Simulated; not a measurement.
**Single-point calculation, with input and output: CdTe**

The run: single-point calculation of CdTe (F-43m, 2 atoms in the cell). Method and program: DFT PBE, scalar-relativistic, plane waves, PAW, no spin polarisation.

The structure derives from a Materials Project entry. It belongs to a series of runs on one base structure; here: band edges sought over the zone.

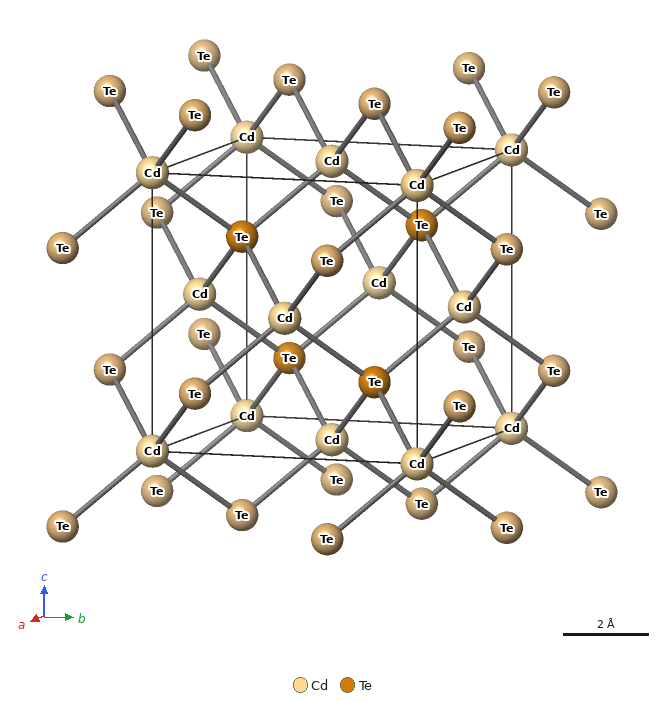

Figure 1. The structure as given in the input (ball-and-stick view of the cell 4 times as large as that of the calculation, set on its symmetry axes, seen slightly off an axis; neighbours outside the cell are drawn fainter). Near neighbours in the crystal (not all of them lie inside the picture): Cd has 4 Te at 2.87 Å; Te has 4 Cd at 2.87 Å.

Input
```yaml
crystal:
  lattice:
    - [0.0, 3.3096311549, 3.3096311549]
    - [3.3096311549, 0.0, 3.3096311549]
    - [3.3096311549, 3.3096311549, 0.0]
  atoms:
    - { symbol: Cd, position: [0.0, 0.0, 0.0] }
    - { symbol: Te, position: [0.75, 0.75, 0.75] }
basis:
  ecutwfc: 420
  xc_grid: 2
kpoints:
  mp_grid: { grid: [10, 10, 10] }
  band_path: { path: [VBM, CBM], npoints: 2 }
hamiltonian:
  xc: pbe
scf:
  occupations: { method: gaussian, width: 0.01 }
output:
  forces: true
  stress: true
  eigenvalues: true
```

Run as:
```bash
dft run input.yaml --threads 8 --pin off --max-ram 20480MiB --backend cpu --events-out ev --progress --plain --runs-dir out
```

Log
```
Engine: dft, x86_64-unknown-linux-gnu
Pseudopotentials: kind: paw
Pseudopotential: Cd, paw, valence charge 20, recommended cutoff 420 eV (normal), Cd.paw
Pseudopotential: Te, paw, valence charge 16, recommended cutoff 420 eV (normal), Te.paw
Functional definition: PBE
  parameter kappa = 0.804
  parameter beta = 0.06672455060314922
  exchange = pbe_x(kappa = kappa, mu = beta*pi^2/3)
  correlation = pbe_c(beta = beta)
Crystal: 2 atoms, lattice volume = 72.505 Å³
Basis set: ecut = 420 eV, 1411 PW (Γ), exchange–correlation on 64×64×64 points (8 copies of the dense FFT grid, shifted against one another)
Bands: 22, of which v1, the nominal top of the filled ones, is band 18 counted from 1 (17 counted from 0)
Symmetry: 24 space group operations
Space group: F-43m (ITA 216), of the structure as read, at distance tolerance 4.2e-5 Å
k-points: 47 of 1000 (time reversal used)
Non-local potential: Cd, projectors of the file, l = 0: 3, l = 1: 2, l = 2: 2, l = 3: 1
Non-local potential: Te, projectors of the file, l = 0: 2, l = 1: 2, l = 2: 2, l = 3: 2
PAW form: soft (Blöchl's): semilocal exchange-correlation on the pseudo side does not see the compensation charge
PAW one-centre angular grid: Cd, 590 points (default); XC on 64 Gauss nodes
PAW one-centre angular grid: Te, 590 points (default); XC on 64 Gauss nodes
Initial density: superposition of atomic densities (neutral atoms: chi_scale 0, normalization atom), corrected by the library's trained network
Initial wavefunctions: pseudopotential atomic-orbital guess
Functional: x = pbe(κ = 0.804, μ = 0.2195149727645171), c = pbe(β = 0.06672455060314922)
SCF iter   1: F=—  HF=-15235.340189 eV  |F-HF|=—  |Δ(HF+E_count)|=         —  Δρ=1.49e-3  dr2=4.12e-3  ethr=1.77e-3  ⟨swp⟩=6.3  Hψ=4934  notcnv=0
preconditioner: auto → none  [insulator: Δε(μ)=0.558 eV  Ē_g=11.162 eV  σ=0.010 eV  W_gap=1.00  n_scr=14 (ndim 8)  ℏωp=18.5 eV  f_vac=0.207  D(μ)=0.00/eV (n_scr^D=0)  ε∞_Penn≈3.7]
SCF iter   2: F=—  HF=-15235.339317 eV  |F-HF|=—  |Δ(HF+E_count)|=   8.72e-4  Δρ=5.49e-4  dr2=2.24e-4  ethr=1.14e-5  ⟨swp⟩=3.0  Hψ=2209  notcnv=0
SCF iter   3: F=—  HF=-15235.339376 eV  |F-HF|=—  |Δ(HF+E_count)|=   5.90e-5  Δρ=1.99e-4  dr2=3.07e-5  ethr=6.24e-7  ⟨swp⟩=3.0  Hψ=2058  notcnv=0
SCF iter   4: F=—  HF=-15235.339416 eV  |F-HF|=—  |Δ(HF+E_count)|=   3.92e-5  Δρ=8.98e-5  dr2=8.42e-6  ethr=8.54e-8  ⟨swp⟩=2.4  Hψ=1764  notcnv=0
SCF iter   5: F=—  HF=-15235.339431 eV  |F-HF|=—  |Δ(HF+E_count)|=   1.53e-5  Δρ=2.51e-5  dr2=5.49e-7  ethr=2.34e-8  ⟨swp⟩=2.0  Hψ=1563  notcnv=0
SCF iter   6: F=-15235.339433 eV  HF=-15235.339433 eV  |F-HF|=4.27e-8  |Δ(HF+E_count)|=   2.23e-6  Δρ=3.24e-6  dr2=9.41e-9  ethr=2.78e-10  ⟨swp⟩=7.0  Hψ=4807  notcnv=0
SCF 1 converged in 6 iterations: F = -15235.339433 eV  dr2 = 9.41e-9
  greatest PAW one-centre occupation: 1.000 electrons in one spin orbital (limit 2), on the Cd atom at site 0 (counted from 0), in its partial waves of l = 0
```

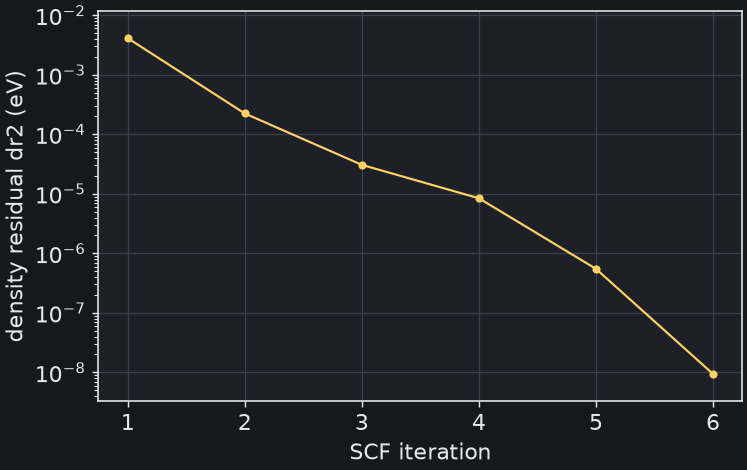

Figure 2. Convergence of the self-consistent field: density residual dr2 against the SCF iteration. The residual falls at every step.

```
NSCF: frozen V_eff on 16 k-points
NSCF: frozen V_eff on 16 k-points
NSCF: frozen V_eff on 7 k-points
NSCF: frozen V_eff on 2 k-points
NSCF: frozen V_eff on 2 k-points
NSCF: frozen V_eff on 2 k-points
NSCF: frozen V_eff on 2 k-points
NSCF: frozen V_eff on 2 k-points
NSCF: frozen V_eff on 2 k-points
NSCF: frozen V_eff on 3 k-points
SCF converged after 6 iterations
Free energy (F): -15235.339433 eV
Harris-Foulkes:  -15235.339433 eV  (|F-HF|=4.27e-8)
Internal energy: -15235.339433 eV  (E = F + TS)
E sigma→0 (E₀):  -15235.339433 eV
Fermi energy:    6.887508 eV
--- Per-component energies (eV) ---
  E_band       = -815.328889
  E_kinetic    = 684.541627
  E_local      = -5556.589342  (includes V_loc(G=0)·N_el)
  E_nonlocal   = -276.748013
  E_hartree    = 2789.667502
  E_xc         = -300.455510
  E_vxc        = -324.981060  (∫ρ·V_xc dr)
  E_paw        = -8746.036122  (= ΣΔE_a)
  E_vpaw       = -920.890159  (= ΣTr[D̂ρ^β])
  E_aug_tail   = -0.000160  (compensation charges beyond the density's cutoff)
  E_ewald      = -3829.719415
  E_smearing   = -0.000000  (= −TS)
  E_closure    = -0.000000  (closes the sum)
  Σ components = -15235.339433   (vs F -15235.339433, Δ=0.00e0)
--- Forces (eV/Å), atoms counted from 1 ---
  atom   1  Cd    -0.00000000     0.00000000    -0.00000000
  atom   2  Te     0.00000000    -0.00000000     0.00000000
  max |Σ_I F_I| component: 1.32e-16 eV/Å
--- Stress (GPa, compression-positive) ---
       -0.015615       0.000000       0.000000
       -0.000000      -0.015615       0.000000
       -0.000000       0.000000      -0.015615
  P = ⅓ Tr σ = -0.0156 GPa (-0.156 kbar)
--- Band table (eV; the first three rows and the last of 47) ---
  k-point 0: bands = ["-95.3808", "-56.4429", "-56.4429", "-56.4429", "-29.2949", "-29.2949", "-29.2949", "-29.2890", "-29.2890", "-4.2363", "-1.4843", "-1.4843", "-1.4843", "-1.2673", "-1.2673", "6.5952", "6.5952", "6.5952", "7.1796", "11.2494", "11.2494", "11.2494"]
  k-point 1: bands = ["-95.3808", "-56.4429", "-56.4429", "-56.4429", "-29.2949", "-29.2949", "-29.2949", "-29.2890", "-29.2890", "-4.2036", "-1.4783", "-1.4783", "-1.4574", "-1.2678", "-1.2678", "5.7008", "6.5162", "6.5162", "7.8990", "11.1850", "11.3789", "11.3789"]
  k-point 2: bands = ["-95.3808", "-56.4429", "-56.4429", "-56.4429", "-29.2949", "-29.2948", "-29.2948", "-29.2890", "-29.2890", "-4.1177", "-1.4632", "-1.4632", "-1.3716", "-1.2681", "-1.2681", "4.5687", "6.3265", "6.3265", "8.4096", "11.4631", "11.6510", "11.6510"]
  k-point 46: bands = ["-95.3808", "-56.4430", "-56.4430", "-56.4430", "-29.2950", "-29.2947", "-29.2945", "-29.2890", "-29.2888", "-3.7935", "-1.3802", "-1.3747", "-1.2972", "-1.2612", "-0.7887", "2.6967", "4.5572", "4.6823", "10.4424", "10.8529", "12.6106", "13.1663"]
```

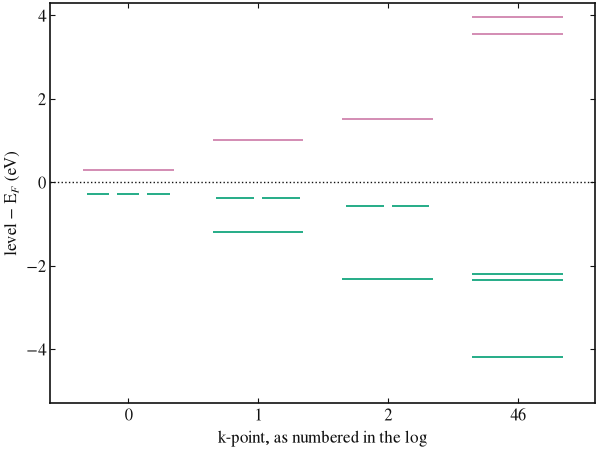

Figure 3. Kohn–Sham levels near the Fermi level (dotted) at the few k-points that the log prints; levels within 0.02 eV of each other stand side by side. Among these points the highest filled and lowest empty levels are 0.58 eV apart, which is the gap on the mesh.

Key numbers

```tsv
quantity	value
outcome	converged
space group (tolerance 0.01 Å)	F-43m (216)
electrons treated	36
free energy	−15235.3394 eV
Fermi energy	6.888 eV
gap on the k-point mesh	0.58 eV
gap on the band path	0.58 eV
pressure	−0.02 GPa
largest force (length of the vector)	under 0.001 eV/Å
hardware	8 threads of Intel Xeon @ 2.50GHz (Skylake/Cascade Lake), 64 GiB of memory available, shared host
wall time	2.1 s (CPU time 12 s)
peak memory	0.56 GiB
```
